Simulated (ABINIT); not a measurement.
Run report: GaN, single-point calculation

GaN (P6₃mc, 4 atoms in the cell), computed with Kohn-Sham DFT of a periodic cell, PBE, JTH PAW PBE v2.0, no spin polarisation (ABINIT 10.8.3).

The structure derives from an entry of the Crystallography Open Database. The geometry was changed: biaxial strain of -1 %.

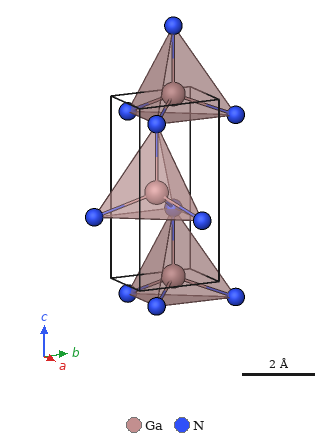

*The structure as given in the input (polyhedral view of the cell of the calculation, seen slightly off an axis; polyhedra are completed across the faces of the cell). An atom can appear more than once, as a periodic image.*

**Input file**
```
pp_dirpath "./"
pseudos "Ga.GGA_PBE-JTH.xml, N.GGA_PBE-JTH.xml"

acell 3*1.0
rprim
     5.9492357855     0.0000000000     0.0000000000
    -2.9746178928     5.1521893234     0.0000000000
     0.0000000000     0.0000000000     9.7623251598
ntypat 2
znucl 31 7
natom 4
typat 1 1 2 2
xred
     0.6666666667     0.3333333333     0.5000000000
     0.3333333333     0.6666666667     0.0000000000
     0.6666666667     0.3333333333     0.8750000000
     0.3333333333     0.6666666667     0.3750000000
chkprim 0
chksymtnons 0
tolsym 1.0e-6

ecut 26.0
pawecutdg 48.0
pawxcdev 0

kptopt 1
ngkpt 10 10 5
nshiftk 1
shiftk 0.0 0.0 0.0

ixc 11

nband 22
occopt 3
tsmear 0.05 eV

nstep 100
tolvrs 1.0e-9

iomode 3
prtwf 0
prtden 0
prteig 0
prtebands 0
enunit 2
```

Hardware: 1 thread of Intel Xeon @ 2.90GHz (Ice Lake), 128 GiB of memory available, shared host.

Run as:
```bash
abinit run.abi > log 2>&1
```

**Log**
```
.Version 10.8.3 of ABINIT
 Symmetries : space group P6_3 m c (#186); Bravais hP (primitive hexag.)
================================================================================
 Values of the parameters that define the memory need of the present run
     intxc =       0    ionmov =       0      iscf =      17    lmnmax =      18
     lnmax =       6     mgfft =      48  mpssoang =       3    mqgrid =    3045
     natom =       4  nloc_mem =       2    nspden =       1   nspinor =       1
    nsppol =       1      nsym =      12    n1xccc =       1    ntypat =       2
    occopt =       3   xclevel =       2
       mpw =        1913          nfft =       43200          nkpt =          42
 PAW method is used; the additional fine FFT grid is defined by:
   mgfftf=        64    nfftf =    102400
================================================================================
================================================================================

--------------------------------------------------------------------------------
------------- Echo of variables that govern the present computation ------------
--------------------------------------------------------------------------------
 -outvars: echo values of preprocessed input variables --------
            acell      1.0000000000E+00  1.0000000000E+00  1.0000000000E+00 Bohr
              amu      6.97230000E+01  1.40067400E+01
          chkprim           0
      chksymtnons           0
             ecut      2.60000000E+01 Hartree
           enunit           2
              ixc          11
         kptrlatt       10    0    0      0   10    0      0    0    5
          kptrlen      4.88116258E+01
            natom           4
            nband          22
            ngfft          30      30      48
          ngfftdg          40      40      64
             nkpt          42
            nstep         100
             nsym          12
           ntypat           2
           occopt           3
        pawecutdg      4.80000000E+01 Hartree
         pawxcdev           0
           prtden           0
        prtebands           0
           prteig           0
            prtwf           0
            rprim      5.9492357855E+00  0.0000000000E+00  0.0000000000E+00
                      -2.9746178928E+00  5.1521893234E+00  0.0000000000E+00
                       0.0000000000E+00  0.0000000000E+00  9.7623251598E+00
          spgroup         186
           tolsym      1.00000000E-06
           tolvrs      1.00000000E-09
           tsmear      1.83746611E-03 Hartree
            typat      1  1  2  2
           useylm           1
           xangst      1.5740999989E+00  9.0880705812E-01  2.5829999982E+00
                      -1.7639221730E-11  1.8176141162E+00  0.0000000000E+00
                       1.5740999989E+00  9.0880705812E-01  4.5202499969E+00
                      -1.7639221730E-11  1.8176141162E+00  1.9372499987E+00
            xcart      2.9746178927E+00  1.7173964411E+00  4.8811625799E+00
                      -3.3333298145E-11  3.4347928823E+00  0.0000000000E+00
                       2.9746178927E+00  1.7173964411E+00  8.5420345148E+00
                      -3.3333298145E-11  3.4347928823E+00  3.6608719349E+00
             xred      6.6666666667E-01  3.3333333333E-01  5.0000000000E-01
                       3.3333333333E-01  6.6666666667E-01  0.0000000000E+00
                       6.6666666667E-01  3.3333333333E-01  8.7500000000E-01
                       3.3333333333E-01  6.6666666667E-01  3.7500000000E-01
            znucl       31.00000    7.00000

================================================================================

 chkinp: Checking input parameters for consistency.

================================================================================
== DATASET  1 ==================================================================

--- !DatasetInfo
iteration_state: {dtset: 1, }
dimensions: {natom: 4, nkpt: 42, mband: 22, nsppol: 1, nspinor: 1, nspden: 1, mpw: 1913, }
cutoff_energies: {ecut:  26.0, pawecutdg:  48.0, }
electrons: {nelect:   3.60000000E+01, charge:   0.00000000E+00, occopt:   3.00000000E+00, tsmear:   1.83746611E-03, }
meta: {optdriver: 0, ionmov: 0, optcell: 0, iscf: 17, paral_kgb: 0, }
...

 Exchange-correlation functional for the present dataset will be:
  GGA: Perdew-Burke-Ernzerhof functional - ixc=11
  J.P.Perdew, K.Burke, M.Ernzerhof, PRL 77, 3865 (1996)

 Real(R)+Recip(G) space primitive vectors, cartesian coordinates (Bohr,Bohr^-1):
 R(1)=  5.9492358  0.0000000  0.0000000  G(1)=  0.1680888  0.0970461  0.0000000
 R(2)= -2.9746179  5.1521893  0.0000000  G(2)=  0.0000000  0.1940922  0.0000000
 R(3)=  0.0000000  0.0000000  9.7623252  G(3)=  0.0000000  0.0000000  0.1024346
 Unit cell volume ucvol=  2.9923078E+02 bohr^3
 Angles (23,13,12)=  9.00000000E+01  9.00000000E+01  1.20000000E+02 degrees

 Coarse grid specifications (used for wave-functions):

 getcut: wavevector=  0.0000  0.0000  0.0000  ngfft=  30  30  48
         ecut(hartree)=     26.000   => boxcut(ratio)=   2.14208

 Fine grid specifications (used for densities):

 getcut: wavevector=  0.0000  0.0000  0.0000  ngfft=  40  40  64
         ecut(hartree)=     48.000   => boxcut(ratio)=   2.10204

--- Pseudopotential description ------------------------------------------------
- pspini: atom type   1  psp file is ./Ga.GGA_PBE-JTH.xml
 Pseudopotential format is: paw10
 basis_size (lnmax)=  6 (lmn_size= 18), orbitals=   0   0   1   1   2   2
 Spheres core radius: rc_sph= 2.10359248
 Shapefunction is BESSEL type: shapef(r,l)=aa(1,l)*jl(q(1,l)*r)+aa(2,l)*jl(q(2,l)*r)
 Radius for shape functions =  1.80829011
 Compensation charge density is not taken into account in XC energy/potential

- pspini: atom type   2  psp file is ./N.GGA_PBE-JTH.xml
 Pseudopotential format is: paw10
 basis_size (lnmax)=  4 (lmn_size=  8), orbitals=   0   0   1   1
 Spheres core radius: rc_sph= 1.20497474
 Shapefunction is SIN type: shapef(r)=[sin(pi*r/rshp)/(pi*r/rshp)]**2
 Radius for shape functions =  1.00243812
 Compensation charge density is not taken into account in XC energy/potential

   1.92321609E+03                                ecore*ucvol(ha*bohr**3)
--------------------------------------------------------------------------------

================================================================================

--- !BeginCycle
iteration_state: {dtset: 1, }
solver: {iscf: 17, nstep: 100, nline: 4, wfoptalg: 10, }
tolerances: {tolvrs: 1.00E-09, }
...

     iter   Etot(hartree)      deltaE(h)  residm     nres2
 ETOT  1  -177.73708475109    -1.777E+02 9.641E-01 4.532E+01
 ETOT  2  -178.28239530073    -5.453E-01 2.621E-02 9.042E+00
 ETOT  3  -178.27479788561     7.597E-03 1.281E-02 8.924E-01
 ETOT  4  -178.27523453490    -4.366E-04 4.337E-03 2.891E-02
 ETOT  5  -178.27526231442    -2.778E-05 2.022E-03 4.353E-03
 ETOT  6  -178.27533058463    -6.827E-05 2.533E-04 1.165E-03
 ETOT  7  -178.27533884437    -8.260E-06 1.581E-04 3.286E-04
 ETOT  8  -178.27533842010     4.243E-07 2.800E-05 2.056E-05
 ETOT  9  -178.27533846946    -4.935E-08 5.583E-05 1.880E-06
 ETOT 10  -178.27533846840     1.058E-09 9.835E-06 9.804E-08
 ETOT 11  -178.27533846863    -2.369E-10 1.898E-05 1.534E-08
 ETOT 12  -178.27533846868    -5.022E-11 3.361E-06 1.261E-09
 ETOT 13  -178.27533846868    -5.116E-13 6.459E-06 2.895E-10

 At SCF step   13       nres2   =  2.89E-10 < tolvrs=  1.00E-09 =>converged.

 Cartesian components of stress tensor (hartree/bohr^3)
  sigma(1 1)= -4.35337083E-04  sigma(3 2)=  0.00000000E+00
  sigma(2 2)= -4.35337084E-04  sigma(3 1)=  0.00000000E+00
  sigma(3 3)= -3.66974564E-04  sigma(2 1)=  2.04222733E-13

--- !ResultsGS
iteration_state: {dtset: 1, }
comment   : Summary of ground state results
lattice_vectors:
- [  5.9492358,   0.0000000,   0.0000000, ]
- [ -2.9746179,   5.1521893,   0.0000000, ]
- [  0.0000000,   0.0000000,   9.7623252, ]
lattice_lengths: [   5.94924,    5.94924,    9.76233, ]
lattice_angles: [ 90.000,  90.000, 120.000, ] # degrees, (23, 13, 12)
lattice_volume:   2.9923078E+02
convergence: {deltae: -5.116E-13, res2:  2.895E-10, residm:  6.459E-06, diffor: null, }
etotal    :  -1.78275338E+02
entropy   :   0.00000000E+00
fermie    :   2.65517017E-01
cartesian_stress_tensor: # hartree/bohr^3
- [ -4.35337083E-04,   2.04222733E-13,   0.00000000E+00, ]
- [  2.04222733E-13,  -4.35337084E-04,   0.00000000E+00, ]
- [  0.00000000E+00,   0.00000000E+00,  -3.66974564E-04, ]
pressure_GPa:   1.2138E+01
xred      :
- [  6.6667E-01,   3.3333E-01,   5.0000E-01, Ga]
- [  3.3333E-01,   6.6667E-01,   0.0000E+00, Ga]
- [  6.6667E-01,   3.3333E-01,   8.7500E-01,  N]
- [  3.3333E-01,   6.6667E-01,   3.7500E-01,  N]
cartesian_forces: # hartree/bohr
- [ -3.84713016E-28,  -5.09556021E-28,  -2.21627257E-04, ]
- [  4.29973370E-28,   2.74376319E-28,  -2.21627257E-04, ]
- [  1.58411242E-28,   4.31162787E-28,   2.21627257E-04, ]
- [ -2.03671597E-28,  -1.95983085E-28,   2.21627257E-04, ]
force_length_stats: {min:   2.21627257E-04, max:   2.21627257E-04, mean:   2.21627257E-04, }
...

 Integrated electronic density in atomic spheres:
 ------------------------------------------------
 Atom  Sphere_radius  Integrated_density
    1        2.10359         11.21127911
    2        2.10359         11.21127911
    3        1.20497          2.56099219
    4        1.20497          2.56099219

================================================================================

 ----iterations are completed or convergence reached----

 Mean square residual over all n,k,spin=   70.625E-10; max=  64.592E-07
 reduced coordinates (array xred) for    4 atoms
       0.666666666667      0.333333333333      0.500000000000
       0.333333333333      0.666666666667      0.000000000000
       0.666666666667      0.333333333333      0.875000000000
       0.333333333333      0.666666666667      0.375000000000
 rms dE/dt=  1.2492E-03; max dE/dt=  2.1640E-03; dE/dt below (all hartree)
    1       0.000000000000      0.000000000000      0.002164002558
    2      -0.000000000000      0.000000000000      0.002164002558
    3      -0.000000000000     -0.000000000000     -0.002163192132
    4       0.000000000000      0.000000000000     -0.002163192132

 cartesian coordinates (angstrom) at end:
    1      1.57409999891090     0.90880705811713     2.58299999824324
    2     -0.00000000001764     1.81761411623426     0.00000000000000
    3      1.57409999891090     0.90880705811713     4.52024999692566
    4     -0.00000000001764     1.81761411623426     1.93724999868243

 cartesian forces (hartree/bohr) at end:
    1     -0.00000000000000    -0.00000000000000    -0.00022162725676
    2      0.00000000000000     0.00000000000000    -0.00022162725676
    3      0.00000000000000     0.00000000000000     0.00022162725676
    4     -0.00000000000000    -0.00000000000000     0.00022162725676
 frms,max,avg= 1.2795656E-04 2.2162726E-04   0.000E+00  0.000E+00 -4.151E-08 h/b

 cartesian forces (eV/Angstrom) at end:
    1     -0.00000000000000    -0.00000000000000    -0.01139653175945
    2      0.00000000000000     0.00000000000000    -0.01139653175945
    3      0.00000000000000     0.00000000000000     0.01139653175945
    4     -0.00000000000000    -0.00000000000000     0.01139653175945
 frms,max,avg= 6.5797907E-03 1.1396532E-02   0.000E+00  0.000E+00 -2.134E-06 e/A
 length scales=  1.000000000000  1.000000000000  1.000000000000 bohr
              =  0.529177210544  0.529177210544  0.529177210544 angstroms
 Fermi (or HOMO) energy (hartree) =   0.26552   Average Vxc (hartree)=  -0.39988
 Eigenvalues (hartree) for nkpt=  42  k points:
 kpt#   1, nband= 22, wtk=  0.00200, kpt=  0.0000  0.0000  0.0000 (reduced coord)
  -0.37143   -0.33412   -0.26982   -0.26908   -0.26908   -0.26666   -0.26666   -0.25894
  -0.25894   -0.25508   -0.25508   -0.21083   -0.04239    0.18758    0.18758    0.22273
   0.22628    0.22628    0.30218    0.39190    0.56726    0.59780
      occupation numbers for kpt#   1
   2.00000    2.00000    2.00000    2.00000    2.00000    2.00000    2.00000    2.00000
   2.00000    2.00000    2.00000    2.00000    2.00000    2.00000    2.00000    2.00000
   2.00000    2.00000    0.00000    0.00000    0.00000    0.00000
 prteigrs : prtvol=0 or 1, do not print more k-points.

 Fermi (or HOMO) energy (eV) =   7.22509   Average Vxc (eV)= -10.88118
 Eigenvalues (   eV  ) for nkpt=  42  k points:
 kpt#   1, nband= 22, wtk=  0.00200, kpt=  0.0000  0.0000  0.0000 (reduced coord)
 -10.10709   -9.09183   -7.34222   -7.32205   -7.32205   -7.25631   -7.25631   -7.04609
  -7.04609   -6.94106   -6.94106   -5.73685   -1.15346    5.10435    5.10435    6.06068
   6.15746    6.15746    8.22271   10.66426   15.43601   16.26707
 prteigrs : prtvol=0 or 1, do not print more k-points.

--- !EnergyTerms
iteration_state     : {dtset: 1, }
comment             : Components of total free energy in Hartree
kinetic             :  2.19121818257884E+01
hartree             :  4.62933281065557E+01
xc                  : -8.71652680289294E+00
Ewald energy        : -1.17799091255843E+02
psp_core            :  6.42720008048955E+00
local_psp           : -1.28588414460702E+02
PAW spherical_terms :  2.19598503878227E+00
internal            : -1.78275337467822E+02
'-kT*entropy'       : -6.83947908244364E-13
total_energy        : -1.78275337467823E+02
total_energy_eV     : -4.85111906596954E+03
...

--- !EnergyTermsDC
iteration_state     : {dtset: 1, }
comment             : '"Double-counting" decomposition of free energy'
band_energy         : -5.12134494253979E+00
Ewald energy        : -1.17799091255843E+02
psp_core            :  6.42720008048955E+00
xc_dc               : -4.44332747946949E+01
PAW spherical_terms : -1.73488275560960E+01
internal            : -1.78275338468684E+02
'-kT*entropy'       : -6.83947908244364E-13
total_energy_dc     : -1.78275338468685E+02
total_energy_dc_eV  : -4.85111909320437E+03
...

--- !EnergyTermsWithPAWCore
iteration_state     : {dtset: 1, }
comment             : 'Components of total free energy, including PAW core contributions'
Total energy        : -3.99767006199173E+03
Total energy DC     : -3.99767006299259E+03
Total energy (eV)   : -1.08782144140852E+05
Total energy DC (eV): -1.08782144168087E+05
...

 Cartesian components of stress tensor (hartree/bohr^3)
  sigma(1 1)= -4.35337083E-04  sigma(3 2)=  0.00000000E+00
  sigma(2 2)= -4.35337084E-04  sigma(3 1)=  0.00000000E+00
  sigma(3 3)= -3.66974564E-04  sigma(2 1)=  2.04222733E-13

-Cartesian components of stress tensor (GPa)         [Pressure=  1.2138E+01 GPa]
- sigma(1 1)= -1.28080592E+01  sigma(3 2)=  0.00000000E+00
- sigma(2 2)= -1.28080592E+01  sigma(3 1)=  0.00000000E+00
- sigma(3 3)= -1.07967644E+01  sigma(2 1)=  6.00844025E-09

== END DATASET(S) ==============================================================
================================================================================

 -outvars: echo values of variables after computation  --------
            acell      1.0000000000E+00  1.0000000000E+00  1.0000000000E+00 Bohr
           etotal     -1.7827533847E+02
            fcart     -3.8471301562E-28 -5.0955602130E-28 -2.2162725676E-04
                       4.2997337040E-28  2.7437631916E-28 -2.2162725676E-04
                       1.5841124173E-28  4.3116278725E-28  2.2162725676E-04
                      -2.0367159651E-28 -1.9598308511E-28  2.2162725676E-04
            rprim      5.9492357855E+00  0.0000000000E+00  0.0000000000E+00
                      -2.9746178928E+00  5.1521893234E+00  0.0000000000E+00
                       0.0000000000E+00  0.0000000000E+00  9.7623251598E+00
           strten     -4.3533708309E-04 -4.3533708353E-04 -3.6697456360E-04
                       0.0000000000E+00  0.0000000000E+00  2.0422273307E-13
           xangst      1.5740999989E+00  9.0880705812E-01  2.5829999982E+00
                      -1.7639221730E-11  1.8176141162E+00  0.0000000000E+00
                       1.5740999989E+00  9.0880705812E-01  4.5202499969E+00
                      -1.7639221730E-11  1.8176141162E+00  1.9372499987E+00
             xred      6.6666666667E-01  3.3333333333E-01  5.0000000000E-01
                       3.3333333333E-01  6.6666666667E-01  0.0000000000E+00
                       6.6666666667E-01  3.3333333333E-01  8.7500000000E-01
                       3.3333333333E-01  6.6666666667E-01  3.7500000000E-01
 Calculation completed.
```

**Results in brief**

```csv
quantity,value
outcome,converged
space group (tolerance 0.01 Å),P6₃mc (186)
electrons treated,36
free energy,−4851.1191 eV
Fermi energy,7.225 eV
gap on the k-point mesh,2.07 eV
pressure,12.14 GPa
largest force (length of the vector),0.011 eV/Å
wall time,77 s
peak memory,0.16 GiB
```

**Notes**

The cell is under a pressure of 12.1 GPa at this level, so it is not at its equilibrium volume.
